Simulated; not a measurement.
**AsSe (model structure): what the settings do to the optical spectrum**

How far do the settings move the optical read-outs of AsSe (model structure)? The structure is a model built here, which may or may not match a known phase.

Calculated with an electronic-structure code; DFT, PBE, plane-wave PAW, default files, scalar-relativistic, independent-particle optical response without local fields.

## Step 1: The structure

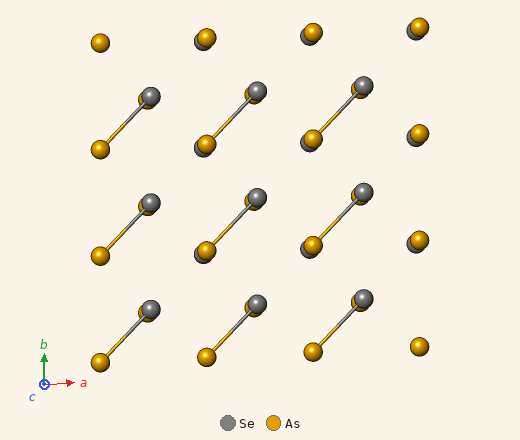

The cell as given, from above (selenium grey, arsenic orange). 3×3×1 cells are drawn. Bonds to atoms that aren't drawn are left out. Some periodic images of atoms are drawn too.

The cell holds 4 atoms: 2 Se and 2 As. Cell: a = 3.841 Å, b = 3.841 Å, c = 29.924 Å, α = 90.0°, β = 90.0°, γ = 87.2°. All Bi replaced by As in a single layer of BiSe. Vacuum lies along c. The height across the vacuum is the one that the program set for its solve, not the one typed.

## Step 2: Relaxation

Spectra hang on bond lengths, so the cell is first brought to its minimum.

This step: DFT, PBE, plane-wave PAW, default files, scalar-relativistic, relaxation.

File input.yaml:

```yaml
crystal:
  lattice:
    - [3.84094718, 0.0, 0.0]
    - [0.19045694, 3.83622227, 0.0]
    - [0.0, 0.0, 19.3923721]
  atoms:
    - { symbol: Se, position: [0.96915538, 0.96915538, 0.44827331] }
    - { symbol: Se, position: [0.47540253, 0.47540253, 0.55172669] }
    - { symbol: As, position: [0.0, 0.0, 0.57894845] }
    - { symbol: As, position: [0.44455791, 0.44455791, 0.42105155] }
  periodic: [true, true, false]
kpoints:
  mp_grid: { grid: [7, 7, 1] }
scf:
  occupations: { method: fermi_dirac, width: 0.05 }
hamiltonian:
  xc: pbe
  pseudopotentials: { kind: paw }
output:
  forces: true
  stress: true
relax:
  f_tol: 0.02
  max_steps: 50
  cell: {}
```

Run with:

```sh
dft run input.yaml --threads 4 --pin off --max-ram 8192MiB --backend cpu --events-out ev --progress --plain --runs-dir out
```

Numbers of over 12 decimals in the logs are rounded to 6 here.

What it wrote:

```text
[...]
cell:  # Å, volume = 516.6083 Å³
    - [4.154232, -0.084178, 0]
    - [0.121917, 4.153296, 0]
    - [0, 0, 29.923991]
  atoms:
    - { symbol: Se, position: [1.031069, 1.031069, 0.280336] }
    - { symbol: Se, position: [0.413489, 0.413489, 0.367718] }
    - { symbol: As, position: [-0.053741, -0.053741, 0.357814] }
    - { symbol: As, position: [0.498298, 0.498298, 0.290240] }
[key lines of the parts left out:]
SCF converged after 6 iterations
Free energy (F): -20649.828938 eV
Fermi energy:    -3.556789 eV
P = ½ c Tr σ = 0.0131 N/m
```

Run time: 77 s. Hardware: 4 threads of Arm Neoverse V2, shared host; peak memory 0.99 GiB; 4.8 min of CPU time.

With the open boundary the program solves in a cell lengthened to 29.9 Å along the normal; volumes below are of that cell.

Step by step (22 of 25):

```csv
step,energy less that of the first step (eV),largest force component (eV/Å),volume (Å³)
1,0.0000,1.2498,440.92
2,-0.3118,0.1976,451.51
3,-0.3670,0.1290,472.91
4,-0.3930,0.0454,464.04
6,-0.3974,0.0063,462.31
7,-0.3978,0.0092,463.66
8,-0.3989,0.0419,467.31
9,-0.4075,0.1803,472.65
10,-0.5072,0.1899,504.01
11,-0.1312,2.2940,542.61
12,-0.5122,0.3254,516.35
14,-0.5591,0.0365,519.23
15,-0.5629,0.0288,517.17
16,-0.5072,0.3527,508.08
17,-0.5661,0.0545,519.14
18,-0.5663,0.0561,518.70
19,-0.5705,0.0128,517.02
20,-0.5709,0.0045,516.42
22*,-0.5742,0.0093,516.11
23,-0.5741,0.0192,516.86
24,-0.5743,0.0024,516.61
25*,-0.5743,0.0024,516.61
```

Relaxation steps marked * repeat the geometry before them on a plane-wave basis chosen anew for their cell, so energy and pressure can jump there. Other such steps can lie between the rows shown. Relaxation steps 11, 16, 23 were tried and not accepted.

The run keeps the 4 symmetry operations that it works with, so distortions that break them were not tested.

```csv
cell as run,before,after,change
a (Å),3.841,4.155,+8.2 %
b (Å),3.841,4.155,+8.2 %
γ (°),87.16,89.48,+2.7 %
```

The atoms that moved most (Å, along periodic axes as changes of fractional coordinates times the final cell, across vacuum about the mean position):

```csv
atom,dx,dy,dz,length
As3,-0.230,-0.219,-0.520,0.609
As4,0.230,0.219,0.520,0.609
Se1,0.265,0.252,-0.304,0.476
Se2,-0.265,-0.252,0.304,0.476
```

The relaxed structure:

```xyz
4
Lattice="4.1542 -0.0842 0.0000 0.1219 4.1533 0.0000 0.0000 0.0000 29.9240" Properties=species:S:1:pos:R:3
Se    4.4090    4.1955    8.3888
Se    1.7681    1.6825   11.0036
As   -0.2298   -0.2187   10.7072
As    2.1308    2.0276    8.6851
```

The relaxation ends with a largest force component of 0.0024 eV/Å.

## Step 3: Spectrum

With the density converged, the vertical transitions are summed over the zone.

This step: DFT, PBE, plane-wave PAW, default files, scalar-relativistic, independent-particle optical response without local fields.

File input.yaml:

```yaml
crystal:
  lattice:
    - [4.1542321421, -0.0841777735, 0.0]
    - [0.1219172432, 4.1532958929, 0.0]
    - [0.0, 0.0, 17.61]
  atoms:
    - { symbol: Se, position: [1.0310687823, 1.0310687823, 0.425757207] }
    - { symbol: Se, position: [0.4134891277, 0.4134891277, 0.574242793] }
    - { symbol: As, position: [-0.0537405327, -0.0537405327, 0.5574127664] }
    - { symbol: As, position: [0.4982984427, 0.4982984427, 0.4425872336] }
kpoints:
  mp_grid: { grid: [9, 9, 1] }
scf:
  occupations: { method: fermi_dirac, width: 0.1 }
hamiltonian:
  xc: pbe
  pseudopotentials: { kind: paw }
output:
  optics:
    e_range: [0, 20]
    de: 0.05
    sigma: 0.05
    drude_damping: 0.1
    nscf_kmesh: { grid: [16, 16, 1] }
    bands: { spectra_wanted_up_to: 20 }
```

What it wrote:

```text
[...]
Crystal: 4 atoms, lattice volume = 304.019 Å³
Basis set: ecut = 420 eV, 5911 PW (Γ)
Bands: 38, of which v1, the nominal top of the filled ones, is band 31 counted from 1 (30 counted from 0)
[...]
k-points: 25 of 81
[...]
SCF 1 converged in 10 iterations: F = -20649.827226 eV  dr2 = 9.18e-13
[...]
SCF converged after 10 iterations
Free energy (F): -20649.827226 eV
[...]
Fermi energy:    0.492703 eV
[...]
(head of the table of spectra)
# intraband_term = drude
# n_periodic_directions = 2
# eps1_interband_at_0(xx yy zz xy xz yz) = 70.915314 72.125385 3.957655 -12.186747 -0.117464 -0.111777
# eps1_interband_at_0_completed(xx yy zz) = 70.926820 72.136892 3.968927
# k_sum = mesh_cells
# eps2_relative_error = 0.0061
# drude_weight_relative_error = 0.0064
# eps1_interband_at_0_relative_error = 0.0063
# f_sum_interband_n_eff(xx yy zz) = 19.298708 19.181658 24.586450
# f_sum_interband_n_eff_momentum_only(xx yy zz) = 18.094713 17.958578 24.004505
# fermi_ev = 0.520538
# fermi_mp_grid = 16 16 1
# fermi_mp_shift = 0 0 0
# occupation_method = fermi_dirac
# smearing_width_ev = 1e-1
# drude_damping_ev = 1e-1
# drude_plasma_energy_squared_ev2(xx yy zz xy xz yz) = 23.299644 23.826183 0.000000 -5.302837 0.000000 0.000000
# drude_plasma_energy_ev(xx yy zz) = 4.826970 4.881207 0.000000
# f_sum_intraband_n_eff(xx yy zz) = 5.137312 5.253408 0.000000
# f_sum_n_eff(xx yy zz) = 24.436020 24.435066 24.586450 of n_electrons = 62.000000
```

It took 2.9 min on 4 threads; peak memory 3 GiB.

This step gave:

| Quantity | Value |
| --- | --- |
| strongest absorbance peak | 2.108 eV |
| peak absorbance | 17.20 % |
| bands summed | 153 |
| spectra valid up to | 29.96 eV |
| program's estimate of the k-sum error in Im epsilon | 0.61 % |
| electrons in the f-sum | 24.44 |

The absorbance of the free sheet has structure finer than the step of the table below, so its rows give means over 1 eV, whole bins alone (the curve runs from 0.3 to 20 eV). Peaks (eV: height): E ∥ x 0.7: 13.1, 2.1: 17.1, 2.5: 14.9, 5.0: 5.12, 8.5: 10.5, 8.9: 13.9; E ∥ y 0.7: 13.7, 2.1: 16.0, 2.5: 14.2, 5.0: 4.83, 8.5: 10.2, 8.9: 14.5.

The absorbance of the free sheet by photon energy; means over each step:

```csv
photon energy (eV),E ∥ x (%),E ∥ y (%)
1,7.61,7.83
2,7.92,7.51
3,6.69,6.38
4,3.42,3.31
5,3.55,3.43
6,2.99,2.98
7,3.09,3.10
8,7.76,7.66
9,9.46,9.57
10,7.17,7.18
11,5.55,5.57
12,4.79,4.79
13,4.23,4.26
14,3.38,3.39
15,3.18,3.18
16,2.99,3.00
17,2.48,2.49
18,1.93,1.94
19,1.75,1.77
```

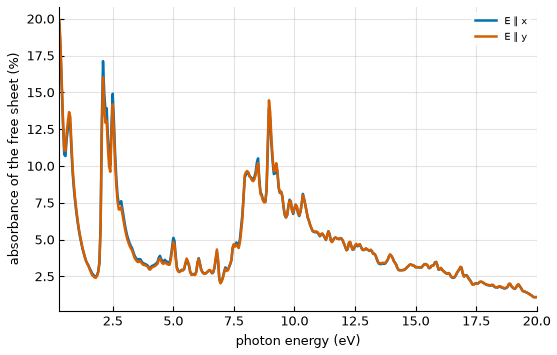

Absorbance of the free sheet, plotted against photon energy.

## Step 4: Sum at the mesh points, 15×15×1

Without k·p interpolation the sum runs over the mesh points alone, as most programs do it; it is cheaper and noisier.

input.yaml: that of step 3 with these lines changed.

```diff
@@ -23,3 +23,4 @@
     drude_damping: 0.1
-    nscf_kmesh: { grid: [16, 16, 1] }
+    nscf_kmesh: { grid: [15, 15, 1] }
+    kdotp_interpolation: "off"
     bands: { spectra_wanted_up_to: 20 }
```

What it wrote:

```text
[...]
Crystal: 4 atoms, lattice volume = 304.019 Å³
Basis set: ecut = 420 eV, 5911 PW (Γ)
Bands: 38, of which v1, the nominal top of the filled ones, is band 31 counted from 1 (30 counted from 0)
[...]
k-points: 25 of 81
[...]
SCF 1 converged in 10 iterations: F = -20649.827226 eV  dr2 = 9.18e-13
[...]
SCF converged after 10 iterations
Free energy (F): -20649.827226 eV
[...]
Fermi energy:    0.492703 eV
[...]
(head of the table of spectra)
# intraband_term = drude
# n_periodic_directions = 2
[...]
# eps1_interband_at_0_completed(xx yy zz) = 20.239876 20.567600 3.968975
# k_sum = mesh_points (output.optics.kdotp_interpolation: off)
# f_sum_interband_n_eff(xx yy zz) = 19.194516 19.075086 24.586220
# f_sum_interband_n_eff_momentum_only(xx yy zz) = 17.936320 17.799234 24.005151
# fermi_ev = 0.519737
# fermi_mp_grid = 15 15 1
# fermi_mp_shift = 0 0 0
# occupation_method = fermi_dirac
# smearing_width_ev = 1e-1
# intraband_participation_number = 70.129911 of 225 mesh points
# intraband_mesh_spread = 0.379261
# drude_damping_ev = 1e-1
[...]
# drude_plasma_energy_ev(xx yy zz) = 4.921444 4.969468 0.000000
# intraband_mesh_error_estimate(xx yy zz lowest highest) = +0.071426 +0.068835 none +0.048711 +0.103614
# f_sum_intraband_n_eff(xx yy zz) = 5.340375 5.445107 0.000000
# f_sum_n_eff(xx yy zz) = 24.534891 24.520193 24.586220 of n_electrons = 62.000000
```

Run time: 68 s. Hardware: 4 threads; peak memory 2.7 GiB; 4.5 min of CPU time.

Read-outs, printed or worked out from the files:

- spectra valid up to: 30.32 eV
- electrons in the f-sum: 24.53

The sum runs over mesh points 0.10 Å⁻¹ apart with no interpolation, so peaks are partly noise of the mesh, and the Drude plasma energy, a sum over the Fermi surface, isn't converged.

The absorbance of the free sheet, E ∥ x has structure finer than the step of the table below, so its rows give means over 1 eV, whole bins alone (the curve runs from 0.3 to 20 eV). Peaks (eV: height): base run 0.7: 13.1, 2.1: 17.1, 2.5: 14.9, 5.0: 5.12, 8.5: 10.5, 8.9: 13.9; sum at the mesh points, 15×15×1 0.4: 19.8, 0.6: 21.6, 0.8: 18.0, 2.0: 21.0, 2.2: 21.6, 2.6: 14.2, 8.9: 14.8.

The runs together, line E ∥ x. Table of absorbance of the free sheet, E ∥ x by photon energy; means over each step:

```csv
photon energy (eV),base run (%),"sum at the mesh points, 15×15×1 (%)"
1,7.61,7.92
2,7.92,7.55
3,6.69,6.67
4,3.42,3.52
5,3.55,3.52
6,2.99,3.00
7,3.09,3.13
8,7.76,7.64
9,9.46,9.45
10,7.17,7.20
11,5.55,5.53
12,4.79,4.76
13,4.23,4.30
14,3.38,3.32
15,3.18,3.21
16,2.99,2.96
17,2.48,2.49
18,1.93,1.90
19,1.75,1.81
```

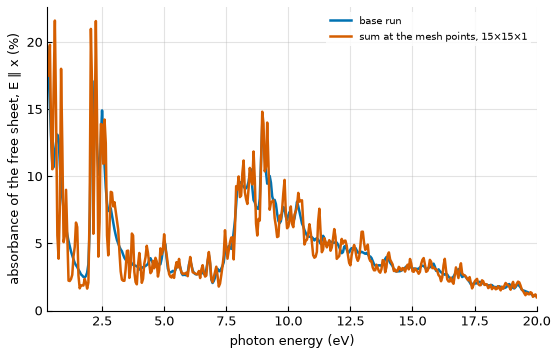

Absorbance of the free sheet, E ∥ x, plotted against photon energy.

## Step 5: Outcome

- strongest absorbance peak: 2.11 eV
- peak absorbance: 17.2 %

What this shows: In the base run the highest peak of the absorbance, the carriers’ rise at the lowest energies apart, is 17.2 % of normally incident light, at 2.11 eV (E ∥ x, up to 20 eV). The carriers' damping of 0.1 eV is typed, not computed; it shapes the response at the lowest energies. In the base run the cell is 17.6 Å high, and the in-plane polarisability is (ε − 1) times that height over 4π; a run in another cell uses its own height. The Fermi-Dirac width of 0.1 eV acts as an electron temperature of 1200 K in the carriers' term.

[Logs are printed without paths, hosts, clocks, repeated set-up lines and the standing remarks that a program may print on its own settings, such as how far it seeks lower states.]

[Hosts, paths, dates, database ids (printed as entryN), source tags and the programs' standing remarks are cut or masked in the printed files.]
